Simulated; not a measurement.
Al$_{3}$GaN$_{4}$: geometry relaxation (part 1 of 2)

Al$_{3}$GaN$_{4}$ (P3m1, 8 atoms in the cell), computed with DFT, r2SCAN, plane waves, PAW, no spin polarisation.

The structure derives from an entry of the Crystallography Open Database.

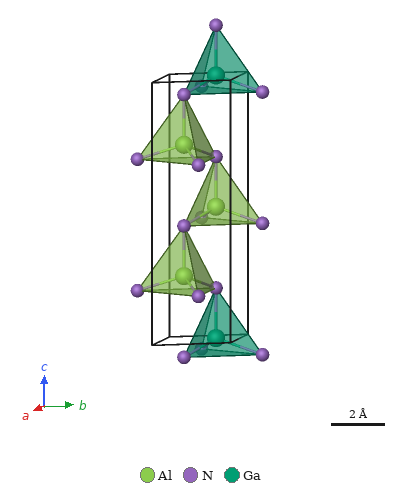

The structure as given in the input (polyhedral view of the cell of the calculation, seen slightly off an axis; polyhedra are completed across the faces of the cell).

**Input file**
```yaml
crystal:
  lattice:
    - [3.1566182289, 0.0, 0.0]
    - [-1.5783091145, 2.7337115763, 0.0]
    - [0.0, 0.0, 10.120535218]
  atoms:
    - { symbol: Al, position: [0.3333333333, 0.6666666667, 0.4996146025] }
    - { symbol: Al, position: [0.6666666667, 0.3333333333, 0.2496146025] }
    - { symbol: "N", position: [0.3333333333, 0.6666666667, 0.1903853975] }
    - { symbol: "N", position: [0.6666666667, 0.3333333333, 0.4403853975] }
    - { symbol: Ga, position: [0.3333333333, 0.6666666667, 0.9996146025] }
    - { symbol: Al, position: [0.6666666667, 0.3333333333, 0.7496146025] }
    - { symbol: "N", position: [0.3333333333, 0.6666666667, 0.6903853975] }
    - { symbol: "N", position: [0.6666666667, 0.3333333333, 0.9403853975] }
basis:
  ecutwfc: 420
kpoints:
  mp_grid: { grid: [12, 12, 4] }
hamiltonian:
  xc: r2scan
scf:
  occupations: { method: gaussian, width: 0.02 }
  convergence: { dr2_threshold: 1.0e-09 }
output:
  forces: true
  eigenvalues: true
  stress: true
relax:
  adjacent_minimum: "off"
  f_tol: 0.01
  max_steps: 45
  cell: { stress_tol: 0.05 }
```

Machine: 2 threads of Intel Xeon @ 2.50GHz (Skylake/Cascade Lake), 32 GiB of memory available, shared host.

Launched with:
```bash
dft run input.yaml --threads 2 --pin off --max-ram 5120MiB --backend cpu --events-out ev --progress --plain --runs-dir out
```

**Output**
```
Warning: basis.ecutwfc = 420 eV is below the records' recommended 500 eV, and the density's cutoff is lower with it unless basis.ecutrho_ratio is high enough to keep the records' density cutoff: compare with a run at a higher cutoff
Warning: relax.cell: scf.convergence.dr2_threshold = 1e-9 eV is looser than the 8e-10 eV advised for a relaxation that steers and ends on the stress (1e-10 eV for each atom of the cell: 8). What an SCF threshold leaves in a stress goes as its square root, and in the free energy as the threshold itself, and one threshold admits the most on a small cell: of the crystals measured, under no hybrid functional and no lock of the moments, on runs that ended without the residual-converged pass, on stresses that held no estimate of that error, the worst erred by over 100 MPa in a component at 1e-7 eV an atom and by under 5 at 1e-10. Set scf.convergence.dr2_threshold to 8e-10 eV or tighter. The threshold is an SCF's pass mark: one that does not reach it within its budget of iterations ends unconverged, or closes short of it on a stop that the run arms, and scf.convergence.dr2_threshold's page says what that costs each kind of run
Engine: dft, x86_64-unknown-linux-gnu
Pseudopotentials: kind: paw
Pseudopotential: Al, paw, valence charge 3, recommended cutoff 500 eV (meta_gga), Al.paw
Pseudopotential: N, paw, valence charge 5, recommended cutoff 500 eV (meta_gga), N.paw
Pseudopotential: Ga, paw, valence charge 13, recommended cutoff 500 eV (meta_gga), Ga.paw
Functional definition: r2SCAN
  parameter k0 = 0.174
  parameter k1 = 0.065
  parameter a1 = 4.9479
  exchange = r2scan_x(k0 = k0, k1 = k1, a1 = a1)
  correlation = r2scan_c
Crystal: 8 atoms, lattice volume = 87.333 Å³
Basis set: ecut = 420 eV, 1701 PW (Γ), exchange–correlation on 96×96×288 points (64 copies of the dense FFT grid, shifted against one another)
Bands: 29, of which v1, the nominal top of the filled ones, is band 21 counted from 1 (20 counted from 0)
Symmetry: 6 space group operations
Space group: P3m1 (ITA 156), of the structure as read, at distance tolerance 4.4e-5 Å
k-points: 69 of 576 (time reversal used)
Non-local potential: Al, projectors of the file, l = 0: 2, l = 1: 2, l = 2: 1
Non-local potential: N, projectors of the file, l = 0: 2, l = 1: 2, l = 2: 1
Non-local potential: Ga, projectors of the file, l = 0: 2, l = 1: 2, l = 2: 3, l = 3: 1
PAW form: soft (Blöchl's): semilocal exchange-correlation on the pseudo side does not see the compensation charge
PAW frozen core: Al, regenerated for the run's functional (the file was generated under x = pbe(κ = 0.804, μ = 0.2195149727645171), c = pbe(β = 0.06672455060314922))
PAW frozen core: N, regenerated for the run's functional (the file was generated under x = pbe(κ = 0.804, μ = 0.2195149727645171), c = pbe(β = 0.06672455060314922))
PAW frozen core: Ga, regenerated for the run's functional (the file was generated under x = pbe(κ = 0.804, μ = 0.2195149727645171), c = pbe(β = 0.06672455060314922))
PAW one-centre angular grid: Al, 302 points (default); XC on 160 Gauss nodes
PAW one-centre angular grid: N, 302 points (default); XC on 160 Gauss nodes
PAW one-centre angular grid: Ga, 590 points (default); XC on 160 Gauss nodes
Initial density: superposition of atomic densities (neutral atoms: chi_scale 0, normalization atom), corrected by the library's trained network
Initial wavefunctions: pseudopotential atomic-orbital guess
Functional: x = r2scan, c = r2scan; τ floored in thin density (d = 2e-4 eV/Å³)
SCF iter   1: F=—  HF=-6961.452873 eV  |F-HF|=—  |Δ(HF+E_count)|=         —  Δρ=8.39e-3  dr2=4.86e-2  dr2_τ=5.24e-1  ethr=1.77e-3  ⟨swp⟩=6.8  Hψ=10131  notcnv=0  defer=5
preconditioner: auto → Resta (q_TF=auto, 2.415 Å⁻¹)  ε∞=3.7  [insulator: Δε(μ)=3.778 eV  Ē_g=15.685 eV  σ=0.020 eV  W_gap=1.00  n_scr=24 (ndim 8)  ℏωp=25.8 eV  f_vac=0.000  D(μ)=0.00/eV (n_scr^D=0)  ε∞_Penn≈3.7]
SCF iter   2: F=—  HF=-6961.687202 eV  |F-HF|=—  |Δ(HF+E_count)|=   2.34e-1  Δρ=5.14e-3  dr2=1.89e-2  dr2_τ=3.89e-4  ethr=1.16e-4  ⟨swp⟩=3.0  Hψ=4612  notcnv=0  defer=247
SCF iter   3: F=—  HF=-6961.684731 eV  |F-HF|=—  |Δ(HF+E_count)|=   2.47e-3  Δρ=2.62e-3  dr2=2.91e-3  dr2_τ=3.06e-4  ethr=4.50e-5  ⟨swp⟩=2.0  Hψ=3232  notcnv=0  defer=247
SCF iter   4: F=—  HF=-6961.684106 eV  |F-HF|=—  |Δ(HF+E_count)|=   6.24e-4  Δρ=3.78e-4  dr2=1.00e-4  dr2_τ=3.90e-5  ethr=6.94e-6  ⟨swp⟩=2.0  Hψ=3326  notcnv=0  defer=247
SCF iter   5: F=—  HF=-6961.684121 eV  |F-HF|=—  |Δ(HF+E_count)|=   1.47e-5  Δρ=1.36e-4  dr2=1.22e-5  dr2_τ=1.13e-6  ethr=2.39e-7  ⟨swp⟩=2.7  Hψ=3240  notcnv=0  defer=247
SCF iter   6: F=—  HF=-6961.684125 eV  |F-HF|=—  |Δ(HF+E_count)|=   3.68e-6  Δρ=5.78e-5  dr2=2.90e-6  dr2_τ=5.47e-7  ethr=2.91e-8  ⟨swp⟩=2.0  Hψ=3121  notcnv=0  defer=247
SCF iter   7: F=—  HF=-6961.684125 eV  |F-HF|=—  |Δ(HF+E_count)|=   3.25e-8  Δρ=1.06e-5  dr2=7.77e-8  dr2_τ=6.67e-9  ethr=6.91e-9  ⟨swp⟩=2.0  Hψ=2899  notcnv=0  defer=247
SCF iter   8: F=—  HF=-6961.684125 eV  |F-HF|=—  |Δ(HF+E_count)|=   3.05e-8  Δρ=2.64e-6  dr2=6.70e-9  dr2_τ=5.76e-10  ethr=1.85e-10  ⟨swp⟩=2.0  Hψ=3203  notcnv=0  defer=247
SCF iter   9: F=—  HF=-6961.684125 eV  |F-HF|=—  |Δ(HF+E_count)|=   1.79e-9  Δρ=1.68e-6  dr2=2.25e-9  dr2_τ=3.52e-10  ethr=2.38e-12  ⟨swp⟩=10.6  Hψ=8988  notcnv=0
SCF iter  10: F=-6961.684125 eV  HF=-6961.684125 eV  |F-HF|=8.19e-12  |Δ(HF+E_count)|=  4.75e-10  Δρ=2.15e-7  dr2=3.56e-11  dr2_τ=2.88e-12  ethr=2.38e-12  ⟨swp⟩=4.0  Hψ=6353  notcnv=0
SCF 1 converged in 10 iterations: F = -6961.684125 eV  dr2 = 3.56e-11
  greatest PAW one-centre occupation: 0.995 electrons in one spin orbital (limit 2), on the Ga atom at site 4 (counted from 0), in its partial waves of l = 2
relax step   1: F+E_penalty+E_count = -6961.68412475 eV  Δ(F+E_penalty+E_count) = +0.000e0 eV  max|allowed force component| = 1.063e0 eV/Å  Δτ_max = 0.0000 Å  P = -4.694 GPa  Ω = 87.333 Å³  (10 SCF iters, accepted)
Crystal: 8 atoms, lattice volume = 86.201 Å³
Basis set: ecut = 420 eV, 1653 PW (Γ), exchange–correlation on 96×96×288 points (64 copies of the dense FFT grid, shifted against one another)
Initial density: handed on by an earlier stage of this run
Initial wavefunctions: those handed on with the density
iter 1 solved again at ethr=4.68e-5 eV; its pass at ethr=3.10e-3 eV (dr2=1.96e-2 eV) is discarded
SCF iter   1: F=—  HF=-6961.768739 eV  |F-HF|=—  |Δ(HF+E_count)|=         —  Δρ=5.29e-3  dr2=1.99e-2  dr2_τ=7.67e-2  ethr=4.68e-5  ⟨swp⟩=2.3  Hψ=10681  notcnv=0
preconditioner: auto → Resta (q_TF=auto, 2.420 Å⁻¹)  ε∞=3.7  [insulator: Δε(μ)=3.816 eV  Ē_g=15.669 eV  σ=0.020 eV  W_gap=1.00  n_scr=24 (ndim 8)  ℏωp=25.9 eV  f_vac=0.000  D(μ)=0.00/eV (n_scr^D=0)  ε∞_Penn≈3.7]
SCF iter   2: F=—  HF=-6961.767151 eV  |F-HF|=—  |Δ(HF+E_count)|=   1.59e-3  Δρ=2.52e-3  dr2=4.19e-3  dr2_τ=2.18e-4  ethr=4.68e-5  ⟨swp⟩=2.2  Hψ=3646  notcnv=0
SCF iter   3: F=—  HF=-6961.766512 eV  |F-HF|=—  |Δ(HF+E_count)|=   6.39e-4  Δρ=6.78e-4  dr2=3.45e-4  dr2_τ=5.82e-5  ethr=9.99e-6  ⟨swp⟩=2.3  Hψ=3424  notcnv=0
SCF iter   4: F=—  HF=-6961.766526 eV  |F-HF|=—  |Δ(HF+E_count)|=   1.39e-5  Δρ=1.91e-4  dr2=3.03e-5  dr2_τ=2.34e-6  ethr=8.21e-7  ⟨swp⟩=2.4  Hψ=3366  notcnv=0
SCF iter   5: F=—  HF=-6961.766533 eV  |F-HF|=—  |Δ(HF+E_count)|=   6.97e-6  Δρ=7.32e-5  dr2=4.56e-6  dr2_τ=7.80e-7  ethr=7.22e-8  ⟨swp⟩=2.0  Hψ=3125  notcnv=0
SCF iter   6: F=—  HF=-6961.766533 eV  |F-HF|=—  |Δ(HF+E_count)|=   6.50e-7  Δρ=1.82e-5  dr2=2.86e-7  dr2_τ=2.93e-8  ethr=1.09e-8  ⟨swp⟩=2.1  Hψ=3257  notcnv=0
SCF iter   7: F=—  HF=-6961.766533 eV  |F-HF|=—  |Δ(HF+E_count)|=   6.90e-8  Δρ=7.82e-6  dr2=4.23e-8  dr2_τ=6.33e-9  ethr=6.82e-10  ⟨swp⟩=2.1  Hψ=3434  notcnv=0
SCF iter   8: F=—  HF=-6961.766533 eV  |F-HF|=—  |Δ(HF+E_count)|=   2.36e-9  Δρ=2.28e-6  dr2=3.76e-9  dr2_τ=3.94e-10  ethr=1.01e-10  ⟨swp⟩=2.1  Hψ=3363  notcnv=0
SCF iter   9: F=-6961.766533 eV  HF=-6961.766533 eV  |F-HF|=5.03e-10  |Δ(HF+E_count)|=  8.79e-10  Δρ=6.07e-7  dr2=4.12e-10  dr2_τ=4.49e-11  ethr=2.38e-12  ⟨swp⟩=4.2  Hψ=6705  notcnv=0
SCF 2 converged in 9 iterations: F = -6961.766533 eV  dr2 = 4.12e-10
relax step   2: F+E_penalty+E_count = -6961.76653336 eV  Δ(F+E_penalty+E_count) = -8.241e-2 eV  max|allowed force component| = 3.994e-1 eV/Å  Δτ_max = 0.0405 Å  P = -2.296 GPa  Ω = 86.201 Å³  energy of the carried Pulay correction = +3.034e-3 eV  (9 SCF iters, accepted)
Crystal: 8 atoms, lattice volume = 85.202 Å³
iter 1 solved again at ethr=2.05e-5 eV; its pass at ethr=3.10e-3 eV (dr2=8.62e-3 eV) is discarded
SCF iter   1: F=—  HF=-6961.783526 eV  |F-HF|=—  |Δ(HF+E_count)|=         —  Δρ=2.93e-3  dr2=9.12e-3  dr2_τ=1.87e-2  ethr=2.05e-5  ⟨swp⟩=2.2  Hψ=9073  notcnv=0
preconditioner: auto → Resta (q_TF=auto, 2.425 Å⁻¹)  ε∞=3.7  [insulator: Δε(μ)=3.898 eV  Ē_g=15.750 eV  σ=0.020 eV  W_gap=1.00  n_scr=24 (ndim 8)  ℏωp=26.1 eV  f_vac=0.000  D(μ)=0.00/eV (n_scr^D=0)  ε∞_Penn≈3.7]
SCF iter   2: F=—  HF=-6961.783516 eV  |F-HF|=—  |Δ(HF+E_count)|=   1.00e-5  Δρ=1.17e-3  dr2=1.27e-3  dr2_τ=1.06e-4  ethr=2.05e-5  ⟨swp⟩=2.0  Hψ=3680  notcnv=0
SCF iter   3: F=—  HF=-6961.783320 eV  |F-HF|=—  |Δ(HF+E_count)|=   1.96e-4  Δρ=3.75e-4  dr2=9.77e-5  dr2_τ=1.13e-5  ethr=3.03e-6  ⟨swp⟩=2.3  Hψ=2922  notcnv=0
SCF iter   4: F=—  HF=-6961.783324 eV  |F-HF|=—  |Δ(HF+E_count)|=   3.99e-6  Δρ=1.16e-4  dr2=1.08e-5  dr2_τ=1.56e-6  ethr=2.33e-7  ⟨swp⟩=2.8  Hψ=3452  notcnv=0
SCF iter   5: F=—  HF=-6961.783325 eV  |F-HF|=—  |Δ(HF+E_count)|=   1.86e-6  Δρ=4.15e-5  dr2=1.26e-6  dr2_τ=2.31e-7  ethr=2.56e-8  ⟨swp⟩=2.1  Hψ=3284  notcnv=0
SCF iter   6: F=—  HF=-6961.783326 eV  |F-HF|=—  |Δ(HF+E_count)|=   2.73e-7  Δρ=9.21e-6  dr2=6.18e-8  dr2_τ=6.13e-9  ethr=3.01e-9  ⟨swp⟩=2.1  Hψ=3372  notcnv=0
SCF iter   7: F=—  HF=-6961.783326 eV  |F-HF|=—  |Δ(HF+E_count)|=   1.69e-8  Δρ=4.32e-6  dr2=1.30e-8  dr2_τ=2.24e-9  ethr=1.47e-10  ⟨swp⟩=2.2  Hψ=3397  notcnv=0
SCF iter   8: F=-6961.783326 eV  HF=-6961.783326 eV  |F-HF|=7.09e-11  |Δ(HF+E_count)|=   2.76e-9  Δρ=7.97e-7  dr2=4.33e-10  dr2_τ=2.89e-11  ethr=2.38e-12  ⟨swp⟩=3.1  Hψ=8439  notcnv=0
SCF 3 converged in 8 iterations: F = -6961.783326 eV  dr2 = 4.33e-10
relax step   3: F+E_penalty+E_count = -6961.78332578 eV  Δ(F+E_penalty+E_count) = -1.679e-2 eV  max|allowed force component| = 5.138e-2 eV/Å  Δτ_max = 0.0191 Å  P = +0.085 GPa  Ω = 85.202 Å³  energy of the carried Pulay correction = +5.743e-3 eV  (8 SCF iters, accepted)
Crystal: 8 atoms, lattice volume = 85.235 Å³
iter 1 solved again at ethr=8.62e-8 eV; its pass at ethr=3.10e-3 eV (dr2=3.62e-5 eV) is discarded
SCF iter   1: F=—  HF=-6961.783303 eV  |F-HF|=—  |Δ(HF+E_count)|=         —  Δρ=2.52e-4  dr2=3.69e-5  dr2_τ=3.53e-5  ethr=8.62e-8  ⟨swp⟩=2.0  Hψ=8632  notcnv=0
preconditioner: auto → Resta (q_TF=auto, 2.425 Å⁻¹)  ε∞=3.7  [insulator: Δε(μ)=3.900 eV  Ē_g=15.737 eV  σ=0.020 eV  W_gap=1.00  n_scr=24 (ndim 8)  ℏωp=26.1 eV  f_vac=0.000  D(μ)=0.00/eV (n_scr^D=0)  ε∞_Penn≈3.7]
SCF iter   2: F=—  HF=-6961.783312 eV  |F-HF|=—  |Δ(HF+E_count)|=   9.09e-6  Δρ=1.21e-4  dr2=6.39e-6  dr2_τ=1.58e-7  ethr=8.62e-8  ⟨swp⟩=2.8  Hψ=3542  notcnv=0
SCF iter   3: F=—  HF=-6961.783310 eV  |F-HF|=—  |Δ(HF+E_count)|=   1.59e-6  Δρ=2.05e-5  dr2=4.37e-7  dr2_τ=3.31e-8  ethr=1.52e-8  ⟨swp⟩=2.0  Hψ=3225  notcnv=0
SCF iter   4: F=—  HF=-6961.783312 eV  |F-HF|=—  |Δ(HF+E_count)|=   1.21e-6  Δρ=9.94e-6  dr2=8.63e-8  dr2_τ=9.11e-9  ethr=1.04e-9  ⟨swp⟩=2.0  Hψ=3331  notcnv=0
SCF iter   5: F=—  HF=-6961.783312 eV  |F-HF|=—  |Δ(HF+E_count)|=   5.78e-9  Δρ=3.33e-6  dr2=1.17e-8  dr2_τ=5.98e-10  ethr=2.05e-10  ⟨swp⟩=2.0  Hψ=3317  notcnv=0
SCF iter   6: F=—  HF=-6961.783312 eV  |F-HF|=—  |Δ(HF+E_count)|=  6.69e-10  Δρ=1.29e-6  dr2=1.17e-9  dr2_τ=1.82e-10  ethr=2.79e-11  ⟨swp⟩=2.0  Hψ=3429  notcnv=0
SCF iter   7: F=-6961.783312 eV  HF=-6961.783312 eV  |F-HF|=8.82e-11  |Δ(HF+E_count)|=  4.11e-10  Δρ=4.03e-7  dr2=1.54e-10  dr2_τ=1.27e-11  ethr=2.38e-12  ⟨swp⟩=4.0  Hψ=6582  notcnv=0
SCF 4 converged in 7 iterations: F = -6961.783312 eV  dr2 = 1.54e-10
relax step   4: F+E_penalty+E_count = -6961.78331155 eV  Δ(F+E_penalty+E_count) = +1.423e-5 eV  max|allowed force component| = 7.642e-3 eV/Å  Δτ_max = 0.0013 Å  P = +0.007 GPa  Ω = 85.235 Å³  energy of the carried Pulay correction = +5.653e-3 eV  (7 SCF iters, accepted)
Initial wavefunctions: pseudopotential atomic-orbital guess (no wavefunctions were taken with the density)
iter 1 solved again at ethr=3.48e-8 eV; its pass at ethr=3.10e-3 eV (dr2=1.46e-5 eV) is discarded
SCF iter   1: F=—  HF=-6961.778312 eV  |F-HF|=—  |Δ(HF+E_count)|=         —  Δρ=1.00e-4  dr2=1.21e-6  dr2_τ=2.92e-6  ethr=3.48e-8  ⟨swp⟩=3.0  Hψ=15930  notcnv=0
preconditioner: auto → Resta (q_TF=auto, 2.425 Å⁻¹)  ε∞=3.7  [insulator: Δε(μ)=3.901 eV  Ē_g=15.738 eV  σ=0.020 eV  W_gap=1.00  n_scr=24 (ndim 8)  ℏωp=26.1 eV  f_vac=0.000  D(μ)=0.00/eV (n_scr^D=0)  ε∞_Penn≈3.7]
SCF iter   2: F=—  HF=-6961.778317 eV  |F-HF|=—  |Δ(HF+E_count)|=   5.15e-6  Δρ=5.69e-5  dr2=5.99e-7  dr2_τ=3.00e-7  ethr=2.87e-9  ⟨swp⟩=2.0  Hψ=3414  notcnv=0
SCF iter   3: F=—  HF=-6961.778318 eV  |F-HF|=—  |Δ(HF+E_count)|=   1.06e-6  Δρ=1.50e-5  dr2=3.28e-8  dr2_τ=3.49e-8  ethr=1.43e-9  ⟨swp⟩=2.0  Hψ=3424  notcnv=0
SCF iter   4: F=—  HF=-6961.778318 eV  |F-HF|=—  |Δ(HF+E_count)|=   5.21e-8  Δρ=2.02e-6  dr2=1.88e-9  dr2_τ=3.77e-10  ethr=7.81e-11  ⟨swp⟩=2.0  Hψ=3450  notcnv=0
SCF iter   5: F=-6961.778318 eV  HF=-6961.778318 eV  |F-HF|=3.95e-10  |Δ(HF+E_count)|=  6.75e-10  Δρ=6.89e-7  dr2=1.78e-10  dr2_τ=4.66e-11  ethr=2.38e-12  ⟨swp⟩=4.3  Hψ=6578  notcnv=0
SCF 5 converged in 5 iterations: F = -6961.778318 eV  dr2 = 1.78e-10
relax step   5: F+E_penalty+E_count = -6961.77831823 eV  Δ(F+E_penalty+E_count) = +4.993e-3 eV  max|allowed force component| = 7.920e-3 eV/Å  Δτ_max = 0.0000 Å  P = -0.092 GPa  Ω = 85.235 Å³  stress off target by 1.07e-1 GPa  SCF on the basis re-selected at this cell (its energy is not comparable with the rows above)  (5 SCF iters)
basis re-selected at this cell: Δ(F+E_penalty+E_count) = +4.993e-3 eV, ΔP = -0.099 GPa vs the last step (what re-selecting the basis moved, of the pressure what is left beyond the Pulay correction that the steps carried, after the strain that the cell walked since its last selection, with what the two solves' SCF thresholds leave and, on support functions, any second-order correction that the steps lacked; it is no measure of the basis error at this ecutwfc). This SCF's stress stands 1.07e-1 GPa from its target on what of the cell is left free (relax.cell.stress_tol is 5.00e-2 GPa) and its largest allowed force component is 7.92e-3 eV/Å (relax.f_tol is 1.00e-2 eV/Å): not within both, so this SCF does not close the relaxation
Crystal: 8 atoms, lattice volume = 85.199 Å³
iter 1 solved again at ethr=1.76e-8 eV; its pass at ethr=3.10e-3 eV (dr2=7.40e-6 eV) is discarded
```

The run behind this (8 atoms in its input) took 81 s on 2 threads of Intel Xeon Platinum 8175M (Skylake/Cascade Lake). The machine was shared, so the time is rough. The program was a development build.
